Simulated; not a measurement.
# C6H12O2: one molecule under many settings

Aim: run C6H12O2 under a spread of inputs, and see what each costs and gives.

Computed with an electronic-structure code, Gaussian basis. Level: the settings change from run to run.

## 1. The geometry

The geometry comes from an earlier relaxation with PBE0-D4 in a triple-zeta def2 set; it is a stationary point, not always the lowest conformer.

SMILES `CCCC(=O)OCC`, 20 atoms, charge 0, spin multiplicity 1.

Atoms are counted from 1 here; the program's logs count them from 0.

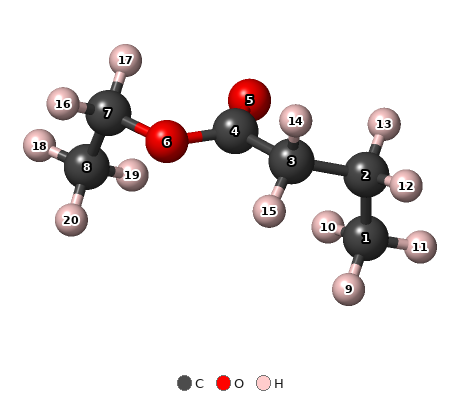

The geometry (carbon dark grey, oxygen red, hydrogen pink); atoms are numbered from 1 in the order of the file.

## 2. SPW92/def2-SVPD

Set apart from the defaults: relativity set to scalar.

Contents of in.yaml:

```yaml
crystal:
  periodic: [false, false, false]
  atoms:
    - {symbol: C, position_ang: [-0.757183, -2.552018, 0.349376]}
    - {symbol: C, position_ang: [0.737828, -2.284211, 0.311738]}
    - {symbol: C, position_ang: [1.098328, -0.878694, 0.758963]}
    - {symbol: C, position_ang: [0.656637, 0.184708, -0.210198]}
    - {symbol: O, position_ang: [0.407581, 0.002858, -1.372712]}
    - {symbol: O, position_ang: [0.606885, 1.385283, 0.382404]}
    - {symbol: C, position_ang: [0.239232, 2.493387, -0.448957]}
    - {symbol: C, position_ang: [-1.260060, 2.629987, -0.553512]}
    - {symbol: H, position_ang: [-1.157452, -2.415035, 1.358332]}
    - {symbol: H, position_ang: [-1.292143, -1.877274, -0.322365]}
    - {symbol: H, position_ang: [-0.982668, -3.574565, 0.039362]}
    - {symbol: H, position_ang: [1.258725, -2.997554, 0.957265]}
    - {symbol: H, position_ang: [1.115137, -2.439033, -0.702310]}
    - {symbol: H, position_ang: [2.184561, -0.768499, 0.857304]}
    - {symbol: H, position_ang: [0.682805, -0.647177, 1.743521]}
    - {symbol: H, position_ang: [0.684292, 3.361668, 0.038552]}
    - {symbol: H, position_ang: [0.691240, 2.362798, -1.433606]}
    - {symbol: H, position_ang: [-1.510763, 3.522229, -1.132188]}
    - {symbol: H, position_ang: [-1.692006, 1.764441, -1.057196]}
    - {symbol: H, position_ang: [-1.710957, 2.726689, 0.436219]}
basis:
  gaussian: {orbitals: def2-SVPD}
hamiltonian: {xc: {name: SPW92}, pseudopotentials: {relativity: scalar}}
output: {forces: true}
```

Run with:

```console
dft run in.yaml --threads 2 --pin off --events-out ev --progress --plain --max-ram 32768MiB --backend cpu
```

Log:

```text
Functional definition: SPW92
  name "SPW92"
  cite "Dirac, Proc. Camb. Phil. Soc. 26, 376 (1930) doi:10.1017/S0305004100016108"
  cite "Slater, Phys. Rev. 81, 385 (1951) doi:10.1103/PhysRev.81.385"
  cite "Perdew & Wang, Phys. Rev. B 45, 13244 (1992) doi:10.1103/PhysRevB.45.13244"
  exchange = slater_x
  correlation = pw_c
2152 factors; their error is unknown
mean field evaluation 1: about -10400.1896 eV, gradient 9.6e1 eV
mean field evaluation 2: about -10361.1208 eV, gradient 1.6e2 eV
mean field evaluation 4: about -10420.5204 eV, gradient 1.9e1 eV
mean field evaluation 8: about -10421.1753 eV, gradient 1.8e-1 eV
mean field evaluation 16: about -10421.0327 eV, gradient 5.8e-4 eV
mean field -10421.03267452 eV, -382.9658871589 hartree, gradient 4.0e-5 eV, S^2 0.000000; 0 other end points of the search recorded, 0 dependent functions left out
the calculation of the forces begins
reference -10421.03272850 eV, -382.9658891429 hartree; 32, 32 occupied and 230, 230 virtual orbitals, 2152 factors
Total energy: -10421.03272850 eV, -382.9658891429 hartree
Relativity: scalar
Atom 0 at    -0.757183    -2.552018     0.349376 Å, force     0.716089     0.105632    -0.005209 eV/Å
Atom 1 at     0.737828    -2.284211     0.311738 Å, force    -0.563255     0.532678     0.273263 eV/Å
Atom 2 at     1.098328    -0.878694     0.758963 Å, force    -0.393097    -0.236957    -0.705503 eV/Å
Atom 3 at     0.656637     0.184708    -0.210198 Å, force     0.189663    -0.103012     0.863716 eV/Å
Atom 4 at     0.407581     0.002858    -1.372712 Å, force    -0.192696    -0.052722    -0.726757 eV/Å
Atom 5 at     0.606885     1.385283     0.382404 Å, force    -0.075305     0.195037    -0.144158 eV/Å
Atom 6 at     0.239232     2.493387    -0.448957 Å, force    -0.583090    -0.458824     0.450109 eV/Å
Atom 7 at    -1.260060     2.629987    -0.553512 Å, force     0.702898    -0.077535     0.073451 eV/Å
Atom 8 at    -1.157452    -2.415035     1.358332 Å, force    -0.183449     0.083489     0.507559 eV/Å
Atom 9 at    -1.292143    -1.877274    -0.322365 Å, force    -0.256460     0.385341    -0.370153 eV/Å
Atom 10 at    -0.982668    -3.574565     0.039362 Å, force    -0.120001    -0.503049    -0.158192 eV/Å
Atom 11 at     1.258725    -2.997554     0.957265 Å, force     0.265638    -0.348602     0.299121 eV/Å
Atom 12 at     1.115137    -2.439033    -0.702310 Å, force     0.200308    -0.048048    -0.547318 eV/Å
Atom 13 at     2.184561    -0.768499     0.857304 Å, force     0.532916     0.069812     0.065605 eV/Å
Atom 14 at     0.682805    -0.647177     1.743521 Å, force    -0.213730     0.150371     0.518749 eV/Å
Atom 15 at     0.684292     3.361668     0.038552 Å, force     0.237522     0.453656     0.251453 eV/Å
Atom 16 at     0.691240     2.362798    -1.433606 Å, force     0.255423    -0.152131    -0.575878 eV/Å
Atom 17 at    -1.510763     3.522229    -1.132188 Å, force    -0.119349     0.434437    -0.289568 eV/Å
Atom 18 at    -1.692006     1.764441    -1.057196 Å, force    -0.197121    -0.480108    -0.283356 eV/Å
Atom 19 at    -1.710957     2.726689     0.436219 Å, force    -0.202906     0.050536     0.503067 eV/Å
Dipole moment:     0.021548     0.179392     0.286508 e Å
```

Wall time 4.2 s (2 threads of AMD EPYC 7R13, shared host); peak memory 0.42 GiB.

Largest force 0.890 eV/Å, dipole 1.63 D.

## 3. B97M-V/6-31G*

in.yaml: that of step 2 with these lines changed.

```diff
@@ -24,4 +24,3 @@
 basis:
-  gaussian: {orbitals: def2-SVPD}
-hamiltonian: {xc: {name: SPW92}, pseudopotentials: {relativity: scalar}}
-output: {forces: true}
+  gaussian: {orbitals: "6-31G*"}
+hamiltonian: {xc: {name: B97M-V}}
```

Launched as before.

Log:

```text
Functional definition: B97M-V
  name "B97M-V"
  cite "Mardirossian & Head-Gordon, J. Chem. Phys. 142, 074111 (2015) doi:10.1063/1.4907719"
  cite "Becke, J. Chem. Phys. 107, 8554 (1997) doi:10.1063/1.475007"
  cite "Vydrov & Van Voorhis, J. Chem. Phys. 133, 244103 (2010) doi:10.1063/1.3521275"
  # Of w^i u^j: cxij and so on, Table III.
  parameter cx00 = 1.000
  parameter cx01 = 1.308
  parameter cx02 = 1.901
  parameter cx10 = 0.416
  parameter cx11 = 3.070
  parameter css00 = 1.000
  parameter css02 = -1.855
  parameter css10 = -5.668
  parameter css32 = -20.497
  parameter css42 = -20.364
  parameter cos00 = 1.000
  parameter cos01 = 1.573
  parameter cos03 = -6.298
  parameter cos10 = 2.535
  parameter cos32 = -6.427
  parameter b = 6.0
  parameter c = 0.01
  gx(w, u) = cx00 + cx01*u + cx02*u^2 + (cx10 + cx11*u)*w
  gss(w, u) = css00 + css02*u^2 + css10*w + (css32*w^3 + css42*w^4)*u^2
  gos(w, u) = cos00 + cos01*u + cos03*u^3 + cos10*w + cos32*w^3*u^2
  exchange = spin_sum(e_x_unif_s*gx(b97_w, b97_u_x))
  correlation = spin_sum(e_c_pw_mod_same_spin*gss(b97_w, b97_u_same))
      + integral(e_c_pw_mod_opposite_spin*gos(b97_w_opposite, b97_u_opposite)) + vv10(b, c)
1800 factors; their error is unknown
mean field evaluation 1: about -10500.3436 eV, gradient 7.2e1 eV
mean field evaluation 2: about -10489.1063 eV, gradient 1.0e2 eV
mean field evaluation 4: about -10511.5502 eV, gradient 5.7e0 eV
mean field evaluation 8: about -10511.6012 eV, gradient 2.1e-1 eV
mean field evaluation 16: about -10511.4591 eV, gradient 6.0e-4 eV
mean field -10511.45906725 eV, -386.2889957986 hartree, gradient 1.6e-5 eV, S^2 0.000000; 0 other end points of the search recorded, 0 dependent functions left out
reference -10511.45911608 eV, -386.2889975932 hartree; 32, 32 occupied and 112, 112 virtual orbitals, 1800 factors
Total energy: -10511.45911608 eV, -386.2889975932 hartree
```

Run time: 10 s. Hardware: 2 threads of AMD EPYC 7R13, shared host; peak memory 0.33 GiB.

## 4. wB97/def2-mTZVPP

This run has atoms shaken by 0.03 Å.

Contents of in.yaml:

```yaml
crystal:
  periodic: [false, false, false]
  atoms:
    - {symbol: C, position_ang: [-0.759804, -2.580650, 0.360826]}
    - {symbol: C, position_ang: [0.771490, -2.275565, 0.284064]}
    - {symbol: C, position_ang: [1.088158, -0.810554, 0.770438]}
    - {symbol: C, position_ang: [0.606190, 0.228756, -0.191096]}
    - {symbol: O, position_ang: [0.373318, -0.020535, -1.307846]}
    - {symbol: O, position_ang: [0.621147, 1.357793, 0.406655]}
    - {symbol: C, position_ang: [0.225959, 2.518571, -0.420187]}
    - {symbol: C, position_ang: [-1.246571, 2.678871, -0.576129]}
    - {symbol: H, position_ang: [-1.112530, -2.429954, 1.341130]}
    - {symbol: H, position_ang: [-1.282926, -1.903753, -0.366737]}
    - {symbol: H, position_ang: [-0.948417, -3.586924, 0.090046]}
    - {symbol: H, position_ang: [1.196943, -3.009524, 0.941739]}
    - {symbol: H, position_ang: [1.125124, -2.453151, -0.703337]}
    - {symbol: H, position_ang: [2.192326, -0.800104, 0.866489]}
    - {symbol: H, position_ang: [0.653245, -0.714499, 1.762960]}
    - {symbol: H, position_ang: [0.693790, 3.365825, 0.061666]}
    - {symbol: H, position_ang: [0.704518, 2.463557, -1.447685]}
    - {symbol: H, position_ang: [-1.489676, 3.525897, -1.090278]}
    - {symbol: H, position_ang: [-1.718231, 1.775780, -1.022939]}
    - {symbol: H, position_ang: [-1.738352, 2.791334, 0.475528]}
basis:
  gaussian: {orbitals: def2-mTZVPP}
hamiltonian: {xc: {name: wB97}}
output: {forces: true}
```

Launched as before.

Log:

```text
Functional definition: wB97
  name "wB97"
  cite "Chai & Head-Gordon, J. Chem. Phys. 128, 084106 (2008) doi:10.1063/1.2834918"
  cite "Becke, J. Chem. Phys. 107, 8554 (1997) doi:10.1063/1.475007"
  parameter omega = 0.4/bohr
  parameter cx1 = 1.13116
  parameter cx2 = -2.74915
  parameter cx3 = 12.0900
  parameter cx4 = -5.71642
  parameter css1 = -2.55352
  parameter css2 = 11.8926
  parameter css3 = -26.9452
  parameter css4 = 17.0927
  parameter cos1 = 3.99051
  parameter cos2 = -17.0066
  parameter cos3 = 1.07292
  parameter cos4 = 8.88211
  # The coefficients of nought are those of the uniform gas.
  exchange = spin_sum(e_x_unif_sr(omega)*poly(b97_u_x, 1, cx1, cx2, cx3, cx4)) + exact_x_lr(omega)
  correlation = spin_sum(e_c_pw_same_spin*poly(b97_u_same, 1, css1, css2, css3, css4))
      + integral(e_c_pw_opposite_spin*poly(b97_u_opposite, 1, cos1, cos2, cos3, cos4))
2102 factors; their error is unknown
696 factors; integrals over basis functions are off by at most 2.2e-5 eV
mean field evaluation 1: about -10507.2072 eV, gradient 5.9e1 eV
mean field evaluation 2: about -10509.1147 eV, gradient 5.5e1 eV
mean field evaluation 4: about -10513.7465 eV, gradient 3.3e0 eV
mean field evaluation 8: about -10513.7689 eV, gradient 5.3e-2 eV
mean field evaluation 16: about -10513.7108 eV, gradient 1.5e-4 eV
mean field -10513.71076021 eV, -386.3717439885 hartree, gradient 2.0e-5 eV, S^2 0.000000; 0 other end points of the search recorded, 0 dependent functions left out
the calculation of the forces begins
reference -10513.71074884 eV, -386.3717435707 hartree; 32, 32 occupied and 190, 190 virtual orbitals, 2102 factors
Total energy: -10513.71074884 eV, -386.3717435707 hartree
Atom 0 at    -0.759804    -2.580650     0.360826 Å, force     1.275833     1.837243    -2.116527 eV/Å
Atom 1 at     0.771490    -2.275565     0.284064 Å, force    -1.986886     0.986446     1.133751 eV/Å
Atom 2 at     1.088158    -0.810554     0.770438 Å, force     0.577608    -3.163032     0.025508 eV/Å
Atom 3 at     0.606190     0.228756    -0.191096 Å, force     1.729126    -2.735422     2.834522 eV/Å
Atom 4 at     0.373318    -0.020535    -1.307846 Å, force    -1.252666    -0.075065    -4.136256 eV/Å
Atom 5 at     0.621147     1.357793     0.406655 Å, force    -0.904135     4.360451     0.085288 eV/Å
Atom 6 at     0.225959     2.518571    -0.420187 Å, force     1.461817    -0.254089    -1.246437 eV/Å
Atom 7 at    -1.246571     2.678871    -0.576129 Å, force    -1.262950    -3.014164     3.822090 eV/Å
Atom 8 at    -1.112530    -2.429954     1.341130 Å, force    -0.614531     0.355233     1.408529 eV/Å
Atom 9 at    -1.282926    -1.903753    -0.366737 Å, force     0.145408    -0.601942     0.717824 eV/Å
Atom 10 at    -0.948417    -3.586924     0.090046 Å, force    -0.281929    -1.191555    -0.408742 eV/Å
Atom 11 at     1.196943    -3.009524     0.941739 Å, force     0.876434    -0.217411     0.499036 eV/Å
Atom 12 at     1.125124    -2.453151    -0.703337 Å, force     0.417665    -0.019170    -0.972353 eV/Å
Atom 13 at     2.192326    -0.800104     0.866489 Å, force    -0.434059     0.636366     0.011650 eV/Å
Atom 14 at     0.653245    -0.714499     1.762960 Å, force     0.028578     0.413647     0.176324 eV/Å
Atom 15 at     0.693790     3.365825     0.061666 Å, force     0.003624     0.245074     0.426505 eV/Å
Atom 16 at     0.704518     2.463557    -1.447685 Å, force    -0.367165    -0.402930     1.170935 eV/Å
Atom 17 at    -1.489676     3.525897    -1.090278 Å, force    -0.588004     2.401041    -1.751170 eV/Å
Atom 18 at    -1.718231     1.775780    -1.022939 Å, force     0.362747     0.619382     0.005899 eV/Å
Atom 19 at    -1.738352     2.791334     0.475528 Å, force     0.813487    -0.180102    -1.686377 eV/Å
Dipole moment:    -0.002084     0.325923     0.243355 e Å
```

Run time: 13 s. Hardware: 2 threads of AMD EPYC 7R13, shared host; peak memory 0.6 GiB.

Largest force 5.029 eV/Å, dipole 1.95 D.

## 5. B2GP-PLYP/ANO-RCC-VTZP

Contents of in.yaml:

```yaml
crystal:
  periodic: [false, false, false]
  atoms:
    - {symbol: C, position_ang: [-0.757183, -2.552018, 0.349376]}
    - {symbol: C, position_ang: [0.737828, -2.284211, 0.311738]}
    - {symbol: C, position_ang: [1.098328, -0.878694, 0.758963]}
    - {symbol: C, position_ang: [0.656637, 0.184708, -0.210198]}
    - {symbol: O, position_ang: [0.407581, 0.002858, -1.372712]}
    - {symbol: O, position_ang: [0.606885, 1.385283, 0.382404]}
    - {symbol: C, position_ang: [0.239232, 2.493387, -0.448957]}
    - {symbol: C, position_ang: [-1.260060, 2.629987, -0.553512]}
    - {symbol: H, position_ang: [-1.157452, -2.415035, 1.358332]}
    - {symbol: H, position_ang: [-1.292143, -1.877274, -0.322365]}
    - {symbol: H, position_ang: [-0.982668, -3.574565, 0.039362]}
    - {symbol: H, position_ang: [1.258725, -2.997554, 0.957265]}
    - {symbol: H, position_ang: [1.115137, -2.439033, -0.702310]}
    - {symbol: H, position_ang: [2.184561, -0.768499, 0.857304]}
    - {symbol: H, position_ang: [0.682805, -0.647177, 1.743521]}
    - {symbol: H, position_ang: [0.684292, 3.361668, 0.038552]}
    - {symbol: H, position_ang: [0.691240, 2.362798, -1.433606]}
    - {symbol: H, position_ang: [-1.510763, 3.522229, -1.132188]}
    - {symbol: H, position_ang: [-1.692006, 1.764441, -1.057196]}
    - {symbol: H, position_ang: [-1.710957, 2.726689, 0.436219]}
basis:
  gaussian: {orbitals: ANO-RCC-VTZP}
hamiltonian: {xc: {name: B2GP-PLYP}}
```

Run with:

```console
dft run in.yaml --threads 2 --pin off --events-out ev --progress --plain --max-ram 32768MiB --backend cuda --devices 0, --max-vram 18GiB
```

Log:

```text
Functional definition: B2GP-PLYP
  name "B2GP-PLYP"
  cite "Karton, Tarnopolsky, Lamère, Schatz & Martin, J. Phys. Chem. A 112, 12868 (2008) doi:10.1021/jp801805p"
  cite "Becke, Phys. Rev. A 38, 3098 (1988) doi:10.1103/PhysRevA.38.3098"
  cite "Lee, Yang & Parr, Phys. Rev. B 37, 785 (1988) doi:10.1103/PhysRevB.37.785"
  parameter a = 0.65
  parameter c = 0.36
  exchange = (1 - a)*b88_x + a*exact_x
  correlation = (1 - c)*lyp_c + c*(mp2_os + mp2_ss)
2316 factors; integrals over basis functions are off by at most 1.1e-3 eV
mean field evaluation 1: about -10485.5429 eV, gradient 6.4e1 eV
mean field evaluation 2: about -10486.4678 eV, gradient 6.4e1 eV
mean field evaluation 4: about -10494.8181 eV, gradient 9.5e0 eV
mean field evaluation 8: about -10495.0069 eV, gradient 8.2e-1 eV
mean field evaluation 16: about -10495.0084 eV, gradient 6.7e-4 eV
mean field -10495.00842811 eV, -385.6844459610 hartree, gradient 4.0e-6 eV, S^2 0.000000; 0 other end points of the search recorded, 0 dependent functions left out
8 core orbitals not correlated: weight in the atoms' cores, before any rotation towards them, 1.000 or more for the frozen orbitals, at most 0.000 for the correlated occupied ones
reference -10495.00861672 eV, -385.6844528920 hartree; 24, 24 occupied and 376, 376 virtual orbitals, 2316 factors
second order -47.01681700 eV of doubles, -0.00000000 eV of singles
Total energy: -10511.93467084 eV, -386.3064739080 hartree
Relativity: scalar
```

Run time: 16 s. Hardware: 1 × H100 (card shared with other runs) with 2 threads of AMD EPYC 7R13, shared host; peak host memory 2.5 GiB.

## 6. PBE-QIDH/def2-TZVPP

This run has a point charge of 0.50 e beside it, relativity set to none.

in.yaml: that of step 5 with these lines changed.

```diff
@@ -24,3 +24,4 @@
 basis:
-  gaussian: {orbitals: ANO-RCC-VTZP}
-hamiltonian: {xc: {name: B2GP-PLYP}}
+  gaussian: {orbitals: def2-TZVPP, point_charges: [{charge: 0.50, position_ang: [5.146, -0.738, -0.872]}]}
+hamiltonian: {xc: {name: PBE-QIDH}, pseudopotentials: {relativity: none}}
+output: {forces: true}
```

The command is unchanged.

Log:

```text
Functional definition: PBE-QIDH
  name "PBE-QIDH"
  cite "Brémond, Sancho-García, Pérez-Jiménez & Adamo, J. Chem. Phys. 141, 031101 (2014) doi:10.1063/1.4890314"
  cite "Perdew, Burke & Ernzerhof, Phys. Rev. Lett. 77, 3865 (1996) doi:10.1103/PhysRevLett.77.3865"
  parameter a = 3^(-1/3)
  parameter c = 1/3
  exchange = (1 - a)*pbe_x + a*exact_x
  correlation = (1 - c)*pbe_c + c*(mp2_os + mp2_ss)
2468 factors; integrals over basis functions are off by at most 1.2e-3 eV
mean field evaluation 1: about -10480.2716 eV, gradient 5.9e1 eV
mean field evaluation 2: about -10480.5729 eV, gradient 5.9e1 eV
mean field evaluation 4: about -10487.8133 eV, gradient 8.4e0 eV
mean field evaluation 8: about -10487.9561 eV, gradient 6.4e-1 eV
mean field evaluation 16: about -10487.9572 eV, gradient 4.5e-4 eV
mean field -10487.95720742 eV, -385.4253183800 hartree, gradient 4.3e-6 eV, S^2 0.000000; 0 other end points of the search recorded, 0 dependent functions left out
8 core orbitals not correlated: weight in the atoms' cores, before any rotation towards them, 1.000 or more for the frozen orbitals, at most 0.000 for the correlated occupied ones
reference -10487.95722341 eV, -385.4253189674 hartree; 24, 24 occupied and 384, 384 virtual orbitals, 2468 factors
second order -45.63840059 eV of doubles, -0.00000000 eV of singles
the calculation of the forces begins
Total energy: -10503.17002360 eV, -385.9843790631 hartree
Atom 0 at    -0.757183    -2.552018     0.349376 Å, force    -0.102457     0.008786     0.005316 eV/Å
Atom 1 at     0.737828    -2.284211     0.311738 Å, force     0.089479    -0.082362    -0.031247 eV/Å
Atom 2 at     1.098328    -0.878694     0.758963 Å, force    -0.012687     0.003838     0.098105 eV/Å
Atom 3 at     0.656637     0.184708    -0.210198 Å, force    -0.147397     0.270144    -0.008719 eV/Å
Atom 4 at     0.407581     0.002858    -1.372712 Å, force     0.140095    -0.015016     0.183574 eV/Å
Atom 5 at     0.606885     1.385283     0.382404 Å, force     0.039509    -0.238293    -0.147392 eV/Å
Atom 6 at     0.239232     2.493387    -0.448957 Å, force     0.027659     0.113472    -0.069533 eV/Å
Atom 7 at    -1.260060     2.629987    -0.553512 Å, force    -0.076435    -0.016438     0.006904 eV/Å
Atom 8 at    -1.157452    -2.415035     1.358332 Å, force     0.096505    -0.023759    -0.182629 eV/Å
Atom 9 at    -1.292143    -1.877274    -0.322365 Å, force     0.107016    -0.114009     0.114133 eV/Å
Atom 10 at    -0.982668    -3.574565     0.039362 Å, force     0.058980     0.191200     0.057232 eV/Å
Atom 11 at     1.258725    -2.997554     0.957265 Å, force    -0.105405     0.119343    -0.088905 eV/Å
Atom 12 at     1.115137    -2.439033    -0.702310 Å, force    -0.089969     0.025042     0.138113 eV/Å
Atom 13 at     2.184561    -0.768499     0.857304 Å, force    -0.157964    -0.004187     0.028699 eV/Å
Atom 14 at     0.682805    -0.647177     1.743521 Å, force     0.086071    -0.037123    -0.186331 eV/Å
Atom 15 at     0.684292     3.361668     0.038552 Å, force    -0.093329    -0.178966    -0.081759 eV/Å
Atom 16 at     0.691240     2.362798    -1.433606 Å, force    -0.091064     0.007330     0.178089 eV/Å
Atom 17 at    -1.510763     3.522229    -1.132188 Å, force     0.062131    -0.162278     0.103751 eV/Å
Atom 18 at    -1.692006     1.764441    -1.057196 Å, force     0.083183     0.149363     0.086534 eV/Å
Atom 19 at    -1.710957     2.726689     0.436219 Å, force     0.101439    -0.016170    -0.179892 eV/Å
Dipole moment:    -0.138965     0.186803     0.310219 e Å
```

Run time: 15 s. Hardware: 1 × H100 (card shared with other runs) with 2 threads of AMD EPYC 7R13, shared host; peak host memory 2.4 GiB.

Largest force 0.308 eV/Å, dipole 1.86 D.

(Part 1 of 2 ends here.)
